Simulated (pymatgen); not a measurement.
# Diffraction lines of Fe₄CoB₂P

Fe₄CoB₂P is tetragonal, space group I4/mcm (No. 140). What is shown is a simulation from the crystal structure: Fe Kα radiation (1.9373 Å), from 10° to 110°, kinematic theory, the atoms at rest. Lines under 0.5 % of the strongest are left out.

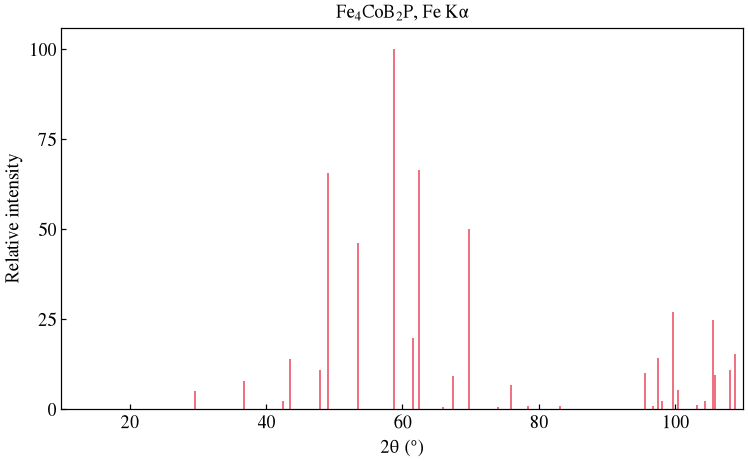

**Which spacing of lattice planes gives the strongest line?** d = λ / (2 sin θ) = 1.9373 / (2 × sin 29.395°) = 1.974 Å; the planes are (213).

**(310) stands at 69.83° and (004) at 43.47°. What are a and c of this tetragonal cell?** (310) gives a = d√(h² + k²) = 1.692 × 3.162 = 5.35 Å; (004) gives c = 4d = 4 × 2.616 = 10.46 Å.

**Where would the line at 99.64° stand with Cu Kα radiation (1.54184 Å)?** The spacing stays at 1.268 Å, so sin θ = 1.54184 / (2 × 1.268) = 0.6080 and 2θ = 74.9°.

Run time: 1.4 s on 1 thread of Arm Neoverse V2, shared host (pymatgen, X-ray powder pattern, Fe4CoB2P).
